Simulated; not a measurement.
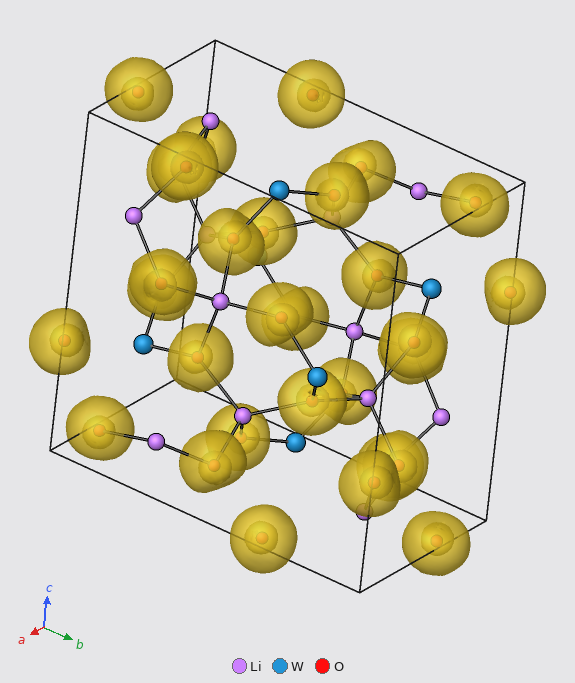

Li2WO4. Isosurface of the electron localisation function at 0.75 (yellow), seen slightly off an axis. Core shells and regions of very low density are left out. Sticks mark near contacts.

Space group R-3; a structure from a database of computed crystals, not necessarily the ambient phase.

Method: DFT LDA, scalar-relativistic, plane waves, PAW.

Core electrons are frozen (PAW), and the valence fields are smoothed inside the atomic spheres.

```
CELL_PARAMETERS angstrom
7.02205 4.05419 3.12594
-7.02205 4.05419 3.12594
0.00000 -8.10837 3.12594
ATOMIC_POSITIONS crystal
Li 0.86655 0.27433 0.11325
Li 0.88675 0.13345 0.72567
Li 0.56492 0.79915 0.39783
Li 0.43508 0.20085 0.60217
Li 0.39783 0.56492 0.79915
Li 0.72567 0.88675 0.13345
Li 0.20085 0.60217 0.43508
Li 0.11325 0.86655 0.27433
Li 0.27433 0.11325 0.86655
Li 0.79915 0.39783 0.56492
Li 0.60217 0.43508 0.20085
Li 0.13345 0.72567 0.88675
W 0.46976 0.05694 0.22570
W 0.05694 0.22570 0.46976
W 0.22570 0.46976 0.05694
W 0.53024 0.94306 0.77430
W 0.77430 0.53024 0.94306
W 0.94306 0.77430 0.53024
O 0.02982 0.00487 0.68331
O 0.31625 0.62692 0.28509
O 0.97018 0.99513 0.31669
O 0.95383 0.64658 0.65441
O 0.62692 0.28509 0.31625
O 0.41620 0.07671 0.74504
O 0.74504 0.41620 0.07671
O 0.65441 0.95383 0.64658
O 0.99513 0.31669 0.97018
O 0.35342 0.34559 0.04617
O 0.37308 0.71491 0.68375
O 0.34559 0.04617 0.35342
O 0.71491 0.68375 0.37308
O 0.07671 0.74504 0.41620
O 0.28509 0.31625 0.62692
O 0.92329 0.25496 0.58380
O 0.64658 0.65441 0.95383
O 0.04617 0.35342 0.34559
O 0.68331 0.02982 0.00487
O 0.25496 0.58380 0.92329
O 0.58380 0.92329 0.25496
O 0.68375 0.37308 0.71491
O 0.00487 0.68331 0.02982
O 0.31669 0.97018 0.99513
```

> Identify the bonds, lone pairs and shells in this picture.

The surface consists of 24 regions wrapped around O (the valence shell of each), counted in one cell of 42 atoms. Regions shared between cells count once. Along the contacts the grid gives the following. W–O (1.77 Å): the ELF peaks at about 0.75 in the valence shell of O, 0.5 Å from its nucleus, and drops to about 0.35 between the two atoms. Li–O (1.88 Å): the ELF peaks at about 0.85 in the valence shell of O, 0.6 Å from its nucleus, and falls to about 0.05 next to Li; a closed-shell, largely ionic contact.

Timing: the LDA single point behind this (42 atoms in its input) took 1.8 min on 8 threads of Arm Neoverse V2, with a peak memory of 6.5 GiB. The command was `dft run input.yaml --threads 8 --pin off --max-ram 22528MiB --backend cpu --events-out ev --progress --plain --runs-dir out`. The host was shared with other jobs. The program was a development build.
